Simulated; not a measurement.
# W: biaxial against axial strain

The task, for W: strain the cell in the xy plane and along z independently.

Computed with an electronic-structure code (DFT PBEsol, scalar-relativistic, plane waves, PAW, unless a step's input says otherwise).

## Step 1: The system as given

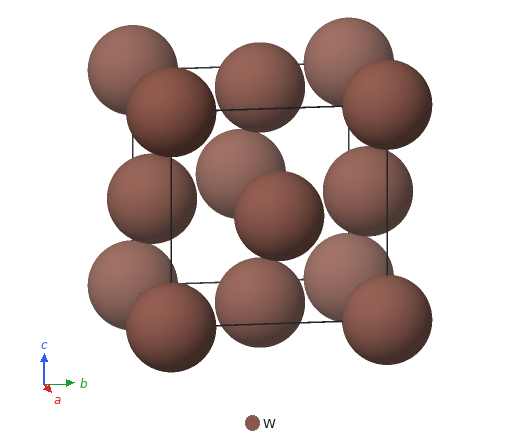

Start, viewed slightly off an axis; tungsten brown. Atoms on the faces are drawn again on the opposite ones. The cell drawn here is the conventional one.

As a file:

```
W
1.0
     0.00000    2.03000    2.03000
     2.03000    0.00000    2.03000
     2.03000    2.03000    0.00000
W
1
Direct
  0.00000 0.00000 0.00000
```

No relaxation comes first: the listed cell is the starting point.

## Step 2: Zero of energy

The reference gives a free energy of -10256.0449 eV, pressure -12.59 GPa, largest force 0.000 eV/Å and gap on the mesh none (metal). It was computed beforehand with the settings of the runs below.

## Step 3: Next: biaxial against axial strain

The cell is strained by p along both x and y and by q along z, with fractional coordinates fixed.

## Step 4: Point p = -0.030, q = -0.030

Input file input.yaml:

```yaml
crystal:
  lattice:
    - [0.0, 1.9691, 1.9691]
    - [1.9691, 0.0, 1.9691]
    - [1.9691, 1.9691, 0.0]
  atoms:
    - { symbol: W, position: [0.0, 0.0, 0.0] }
basis:
  ecutwfc: 420
kpoints:
  mp_grid: { grid: [20, 20, 20] }
hamiltonian:
  xc: pbesol
scf:
  occupations: { method: gaussian, width: 0.15 }
output:
  forces: true
  stress: true
  eigenvalues: true
  write_density: true
  write_potential: true
  elf: true
  volumetric_format: npy
```

Started as:

```console
> dft run input.yaml --threads 1 --pin off --max-ram 2560MiB --backend cpu --events-out ev --progress --plain --runs-dir out
```

What it wrote, shortened:

```text
Warning: RAYON_NUM_THREADS=1 ignored (pool sized by the plan → 1); use --threads N
[...]
Pseudopotentials: kind: paw
Pseudopotential: W, paw, valence charge 14, recommended cutoff 420 eV (normal), W.paw
Functional definition: PBEsol
[...]
Crystal: 1 atoms, lattice volume = 15.270 Å³
Basis set: ecut = 420 eV, 307 PW (Γ), exchange–correlation on 40×40×40 points (8 copies of the dense FFT grid, shifted against one another)
Bands: 11, of which v1, the nominal top of the filled ones, is band 7 counted from 1 (6 counted from 0)
Symmetry: 48 space group operations
Space group: Fm-3m (ITA 225), of the structure as read, at distance tolerance 2.5e-5 Å
k-points: 256 of 8000
[...]
SCF iter   6: F=-10256.044733 eV  HF=-10256.044733 eV  |F-HF|=4.51e-10  |Δ(HF+E_count)|=   4.73e-9  Δρ=2.37e-6  dr2=5.57e-10  ethr=7.68e-11  ⟨swp⟩=5.3  Hψ=14636  notcnv=0
[...]
SCF converged after 6 iterations
Free energy (F): -10256.044733 eV
[...]
E sigma→0 (E₀):  -10256.038023 eV
Entropy (-TS):   -0.013420 eV (-13.420 meV/atom)
Fermi energy:    22.926038 eV
[...]
--- Forces (eV/Å), atoms counted from 1 ---
  atom   1  W      0.00000000     0.00000000     0.00000000
[...]
--- Stress (GPa, compression-positive) ---
       14.686380      -0.000000      -0.000000
        0.000000      14.686380      -0.000000
        0.000000       0.000000      14.686380
  P = ⅓ Tr σ = 14.6864 GPa (146.864 kbar)
--- Band table (eV; the first three rows and the last of 256) ---
  k-point 0: bands = ["-50.4951", "-14.0479", "-14.0479", "-14.0479", "13.5664", "22.2652", "22.2652", "22.2652", "25.7236", "25.7236", "35.8319"]
[...]
```

It took 6.7 s on 1 thread of Intel Xeon at 2.50GHz (Skylake/Cascade Lake), shared host; peak memory 0.34 GiB.

The maps below are laid out on this run's own conventional cell (a, b, c = 3.938, 3.938, 3.938 Å).

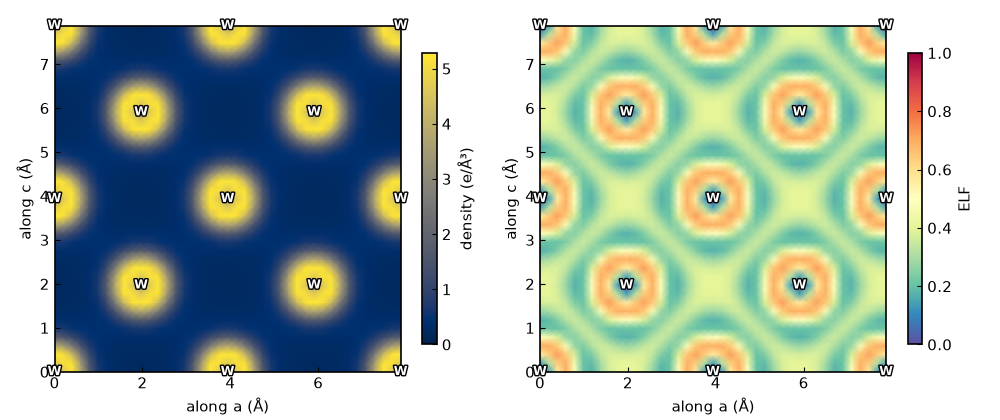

Density (left) and ELF (right) in a lattice plane of the grid's cell (edges 3.94 and 3.94 Å, at 0.000 of the third edge), which holds W. Only atoms in the plane are labelled. Both are smooth fields of the valence electrons: close to the nuclei they are not physical.

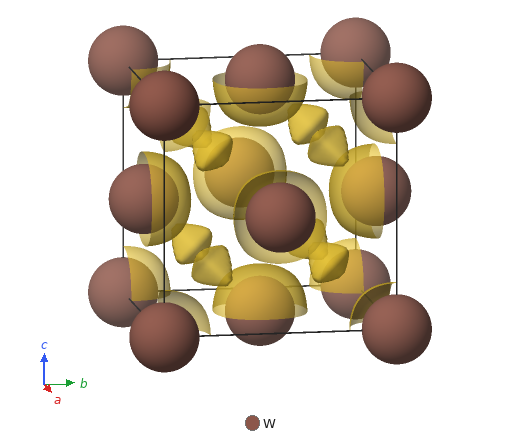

Surface of ELF = 0.49, drawn in one cell.

The highest ELF values outside the cores: 0.55 between the atoms, 1.7 Å from W.

## Step 5: Point p = -0.030, q = 0.000

Input file input.yaml:

```yaml
crystal:
  lattice:
    - [0.0, 1.9691, 2.03]
    - [1.9691, 0.0, 2.03]
    - [1.9691, 1.9691, 0.0]
  atoms:
    - { symbol: W, position: [0.0, 0.0, 0.0] }
basis:
  ecutwfc: 420
kpoints:
  mp_grid: { grid: [20, 20, 20] }
hamiltonian:
  xc: pbesol
scf:
  occupations: { method: gaussian, width: 0.15 }
output:
  forces: true
  stress: true
  eigenvalues: true
```

Started as:

```console
> dft run input.yaml --threads 1 --pin off --max-ram 2560MiB --backend cpu --events-out ev --progress --plain --runs-dir out
```

What it wrote, shortened:

```text
[...]
SCF converged after 6 iterations
Free energy (F): -10256.082099 eV
[...]
E sigma→0 (E₀):  -10256.075294 eV
Entropy (-TS):   -0.013610 eV (-13.610 meV/atom)
Fermi energy:    22.177268 eV
[...]
--- Forces (eV/Å), atoms counted from 1 ---
  atom   1  W      0.00000000     0.00000000     0.00000000
[...]
--- Stress (GPa, compression-positive) ---
        1.655346       0.000000       0.000000
        0.000000       1.655346       0.000000
        0.000000       0.000000      10.352498
  P = ⅓ Tr σ = 4.5544 GPa (45.544 kbar)
--- Band table (eV; the first three rows and the last of 641) ---
  k-point 0: bands = ["-51.3365", "-14.9572", "-14.9272", "-14.9272", "12.9403", "21.2496", "21.6752", "21.6752", "24.5013", "25.1528", "35.0313"]
[...]
```

Wall time 11 s (1 thread of Intel Xeon at 2.50GHz (Skylake/Cascade Lake), shared host); peak memory 0.41 GiB.

## Step 6: p = -0.030, q = 0.030

Changes to input.yaml since step 5:

```diff
@@ -2,4 +2,4 @@
   lattice:
-    - [0.0, 1.9691, 2.03]
-    - [1.9691, 0.0, 2.03]
+    - [0.0, 1.9691, 2.0909]
+    - [1.9691, 0.0, 2.0909]
     - [1.9691, 1.9691, 0.0]
```

Started as:

```console
> dft run input.yaml --threads 1 --pin off --max-ram 2560MiB --backend cpu --events-out ev --progress --plain --runs-dir out
```

What it wrote, shortened:

```text
[...]
SCF converged after 6 iterations
Free energy (F): -10256.102789 eV
[...]
E sigma→0 (E₀):  -10256.096150 eV
Entropy (-TS):   -0.013278 eV (-13.278 meV/atom)
Fermi energy:    21.505200 eV
[...]
--- Forces (eV/Å), atoms counted from 1 ---
  atom   1  W      0.00000000    -0.00000000     0.00000000
[...]
--- Stress (GPa, compression-positive) ---
       -8.248538       0.000000      -0.000000
        0.000000      -8.248538      -0.000000
       -0.000000      -0.000000       3.398127
  P = ⅓ Tr σ = -4.3663 GPa (-43.663 kbar)
--- Band table (eV; the first three rows and the last of 641) ---
  k-point 0: bands = ["-52.1381", "-15.8196", "-15.7586", "-15.7586", "12.3557", "20.2992", "21.1278", "21.1278", "23.3338", "24.5928", "34.2976"]
[...]
```

Wall time 12 s (1 thread of Intel Xeon at 2.50GHz (Skylake/Cascade Lake), shared host); peak memory 0.41 GiB.

## Step 7: Point p = 0.000, q = -0.030

Changes to input.yaml since step 6:

```diff
@@ -2,5 +2,5 @@
   lattice:
-    - [0.0, 1.9691, 2.0909]
-    - [1.9691, 0.0, 2.0909]
-    - [1.9691, 1.9691, 0.0]
+    - [0.0, 2.03, 1.9691]
+    - [2.03, 0.0, 1.9691]
+    - [2.03, 2.03, 0.0]
   atoms:
```

Started as:

```console
> dft run input.yaml --threads 1 --pin off --max-ram 2560MiB --backend cpu --events-out ev --progress --plain --runs-dir out
```

What it wrote, shortened:

```text
[...]
SCF converged after 6 iterations
Free energy (F): -10256.083083 eV
[...]
E sigma→0 (E₀):  -10256.076192 eV
Entropy (-TS):   -0.013781 eV (-13.781 meV/atom)
Fermi energy:    21.415234 eV
[...]
--- Forces (eV/Å), atoms counted from 1 ---
  atom   1  W      0.00000000     0.00000000     0.00000000
[...]
--- Stress (GPa, compression-positive) ---
       -1.113482       0.000000       0.000000
        0.000000      -1.113482       0.000000
        0.000000       0.000000     -11.482757
  P = ⅓ Tr σ = -4.5699 GPa (-45.699 kbar)
--- Band table (eV; the first three rows and the last of 641) ---
  k-point 0: bands = ["-52.1556", "-15.8074", "-15.8074", "-15.7847", "12.3368", "20.6807", "20.6807", "21.0768", "23.6711", "24.2569", "34.2333"]
[...]
```

Wall time 15 s (1 thread of Intel Xeon at 2.50GHz (Skylake/Cascade Lake), shared host); peak memory 0.41 GiB.

## Step 8: Point p = 0.000, q = 0.030

Changes to input.yaml since step 7:

```diff
@@ -2,4 +2,4 @@
   lattice:
-    - [0.0, 2.03, 1.9691]
-    - [2.03, 0.0, 1.9691]
+    - [0.0, 2.03, 2.0909]
+    - [2.03, 0.0, 2.0909]
     - [2.03, 2.03, 0.0]
```

Started as:

```console
> dft run input.yaml --threads 1 --pin off --max-ram 2560MiB --backend cpu --events-out ev --progress --plain --runs-dir out
```

What it wrote, shortened:

```text
Warning: RAYON_NUM_THREADS=1 ignored (pool sized by the plan → 1); use --threads N
[...]
[... 3 set-up lines as earlier in the session ...]
[...]
Crystal: 1 atoms, lattice volume = 17.233 Å³
Basis set: ecut = 420 eV, 331 PW (Γ), exchange–correlation on 40×40×40 points (8 copies of the dense FFT grid, shifted against one another)
[...]
Fermi energy:    19.971846 eV
[...]
--- Forces (eV/Å), atoms counted from 1 ---
  atom   1  W      0.00000000     0.00000000     0.00000000
[...]
--- Stress (GPa, compression-positive) ---
      -22.044566       0.000000       0.000000
        0.000000     -22.044566       0.000000
        0.000000      -0.000000     -14.428923
  P = ⅓ Tr σ = -19.5060 GPa (-195.060 kbar)
--- Band table (eV; the first three rows and the last of 641) ---
  k-point 0: bands = ["-53.7159", "-17.4497", "-17.4233", "-17.4233", "11.2116", "19.1932", "19.5657", "19.5657", "22.0540", "22.6093", "32.7096"]
[...]
```

Wall time 12 s (1 thread of Intel Xeon at 2.50GHz (Skylake/Cascade Lake), shared host); peak memory 0.42 GiB.

## Step 9: At p = 0.030, q = -0.030

Changes to input.yaml since step 8:

```diff
@@ -2,5 +2,5 @@
   lattice:
-    - [0.0, 2.03, 2.0909]
-    - [2.03, 0.0, 2.0909]
-    - [2.03, 2.03, 0.0]
+    - [0.0, 2.0909, 1.9691]
+    - [2.0909, 0.0, 1.9691]
+    - [2.0909, 2.0909, 0.0]
   atoms:
```

Started as:

```console
> dft run input.yaml --threads 1 --pin off --max-ram 2560MiB --backend cpu --events-out ev --progress --plain --runs-dir out
```

What it wrote, shortened:

```text
[...]
SCF converged after 6 iterations
Free energy (F): -10256.034592 eV
[...]
E sigma→0 (E₀):  -10256.028274 eV
Entropy (-TS):   -0.012635 eV (-12.635 meV/atom)
Fermi energy:    20.064595 eV
[...]
--- Forces (eV/Å), atoms counted from 1 ---
  atom   1  W     -0.00000000     0.00000000     0.00000000
[...]
--- Stress (GPa, compression-positive) ---
      -14.209623       0.000000       0.000000
        0.000000     -14.209623      -0.000000
        0.000000      -0.000000     -30.270362
  P = ⅓ Tr σ = -19.5632 GPa (-195.632 kbar)
--- Band table (eV; the first three rows and the last of 641) ---
  k-point 0: bands = ["-53.7007", "-17.4247", "-17.4247", "-17.3936", "11.2287", "19.2384", "19.2384", "19.9616", "21.8124", "22.8318", "32.7745"]
[...]
```

Wall time 13 s (1 thread of Intel Xeon at 2.50GHz (Skylake/Cascade Lake), shared host); peak memory 0.42 GiB.

## Step 10: At p = 0.030, q = 0.000

Changes to input.yaml since step 9:

```diff
@@ -2,4 +2,4 @@
   lattice:
-    - [0.0, 2.0909, 1.9691]
-    - [2.0909, 0.0, 1.9691]
+    - [0.0, 2.0909, 2.03]
+    - [2.0909, 0.0, 2.03]
     - [2.0909, 2.0909, 0.0]
```

Started as:

```console
> dft run input.yaml --threads 1 --pin off --max-ram 2560MiB --backend cpu --events-out ev --progress --plain --runs-dir out
```

What it wrote, shortened:

```text
[...]
SCF converged after 6 iterations
Free energy (F): -10255.931596 eV
[...]
E sigma→0 (E₀):  -10255.924180 eV
Entropy (-TS):   -0.014832 eV (-14.832 meV/atom)
Fermi energy:    19.290142 eV
[...]
--- Forces (eV/Å), atoms counted from 1 ---
  atom   1  W      0.00000000     0.00000000     0.00000000
[...]
--- Stress (GPa, compression-positive) ---
      -22.639567       0.000000       0.000000
        0.000000     -22.639567       0.000000
        0.000000       0.000000     -31.381619
  P = ⅓ Tr σ = -25.5536 GPa (-255.536 kbar)
--- Band table (eV; the first three rows and the last of 641) ---
  k-point 0: bands = ["-54.4595", "-18.2121", "-18.2121", "-18.1920", "10.6866", "18.6740", "18.6740", "19.0215", "21.3057", "21.8064", "31.9838"]
[...]
```

Run time: 13 s. Hardware: 1 thread of Intel Xeon at 2.50GHz (Skylake/Cascade Lake), shared host; peak memory 0.42 GiB.

## Step 11: p = 0.030, q = 0.030

Changes to input.yaml since step 10:

```diff
@@ -2,4 +2,4 @@
   lattice:
-    - [0.0, 2.0909, 2.03]
-    - [2.0909, 0.0, 2.03]
+    - [0.0, 2.0909, 2.0909]
+    - [2.0909, 0.0, 2.0909]
     - [2.0909, 2.0909, 0.0]
@@ -19 +19,5 @@
   eigenvalues: true
+  write_density: true
+  write_potential: true
+  elf: true
+  volumetric_format: npy
```

Started as:

```console
> dft run input.yaml --threads 1 --pin off --max-ram 2560MiB --backend cpu --events-out ev --progress --plain --runs-dir out
```

What it wrote, shortened:

```text
Warning: RAYON_NUM_THREADS=1 ignored (pool sized by the plan → 1); use --threads N
[...]
[... 3 set-up lines as earlier in the session ...]
[...]
Crystal: 1 atoms, lattice volume = 18.282 Å³
Basis set: ecut = 420 eV, 339 PW (Γ), exchange–correlation on 40×40×40 points (8 copies of the dense FFT grid, shifted against one another)
[...]
Fermi energy:    18.604070 eV
[...]
--- Forces (eV/Å), atoms counted from 1 ---
  atom   1  W     -0.00000000    -0.00000000    -0.00000000
[...]
--- Stress (GPa, compression-positive) ---
      -30.682632       0.000000       0.000000
        0.000000     -30.682632       0.000000
        0.000000       0.000000     -30.682632
  P = ⅓ Tr σ = -30.6826 GPa (-306.826 kbar)
--- Band table (eV; the first three rows and the last of 256) ---
  k-point 0: bands = ["-55.1840", "-18.9570", "-18.9570", "-18.9570", "10.1796", "18.1477", "18.1477", "18.1477", "20.8096", "20.8096", "31.2595"]
[...]
```

Run time: 8.2 s. Hardware: 1 thread of Intel Xeon at 2.50GHz (Skylake/Cascade Lake), shared host; peak memory 0.35 GiB.

Axes a, b and c in the maps are those of this run's conventional cell (a, b, c = 4.182, 4.182, 4.182 Å).

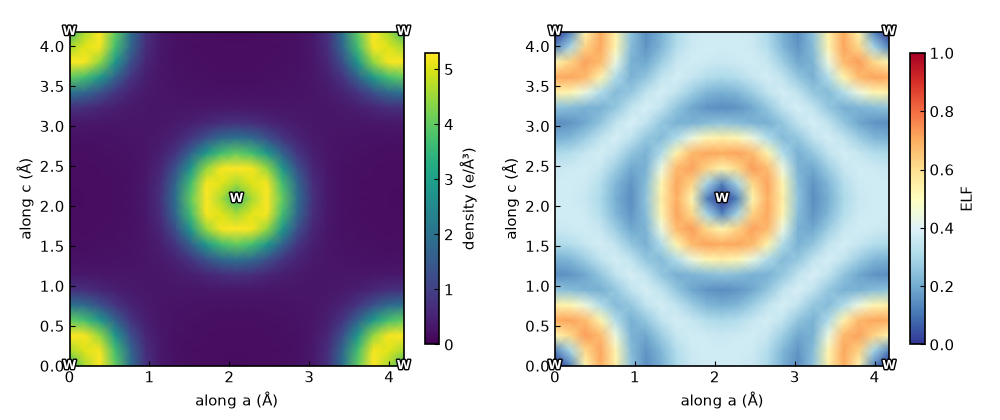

Density (left) and ELF (right) in a lattice plane of the grid's cell (edges 4.18 and 4.18 Å, at 0.000 of the third edge), which holds W. Only atoms in the plane are labelled. Both are smooth fields of the valence electrons: close to the nuclei they are not physical.

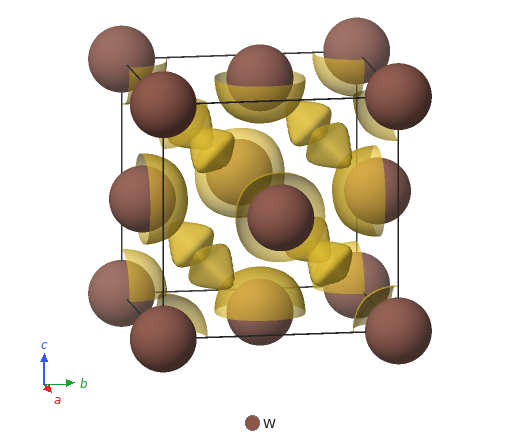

Surface of ELF = 0.50, drawn in one cell.

The highest ELF values outside the cores: 0.56 between the atoms, 1.8 Å from W.

[end of part 1 of 3]
